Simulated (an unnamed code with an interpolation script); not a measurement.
# Density of states of Si₃N₄: LDA and G₀W₀

Si₃N₄ in the hexagonal space group P6₃/m, with a = 7.604 Å and c = 2.906 Å. LDA levels and G₀W₀ quasiparticle levels, both computed with an electronic-structure code and interpolated to a dense mesh through Wannier functions; each level is drawn as a Gaussian (σ = 0.26 eV), and only the bands next to the gap are shown, the empty ones as far up as the interpolation can be trusted.

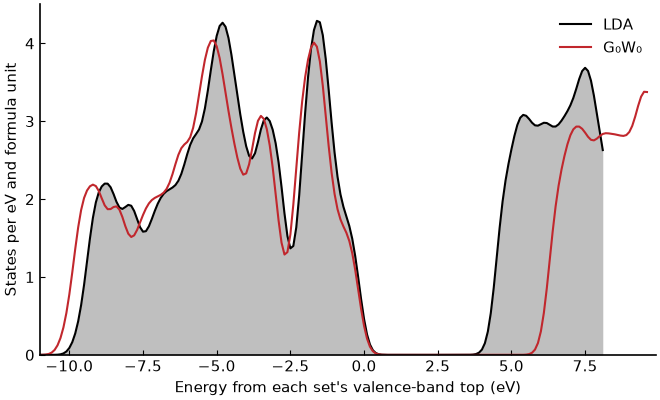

The quasiparticle correction widens the gap from 4.15 to 5.98 eV. The filled bands in the plot are 9.84 eV wide in LDA and 10.29 eV in G₀W₀. Basis and mesh are finite, so the G₀W₀ gap isn't fully converged. It also depends on the LDA levels that it starts from.

Wall times in the study that this comes from, which may hold more runs than are used here (LDA, Si3N4, 14 atoms, k-mesh 3×3×6, cutoff 420 eV), all on 1 × NVIDIA H100 80GB HBM3 (shared by up to 6 runs) with 3 threads of AMD EPYC 7R13 (Zen 3), shared host:

| run | empty bands | screening cutoff | frequencies | wall time |
| --- | --- | --- | --- | --- |
| SCF and Wannier overlaps | – | – | – | 41 s |
| G0W0 | 489 | 130 eV | contour deformation | 2.4 min |
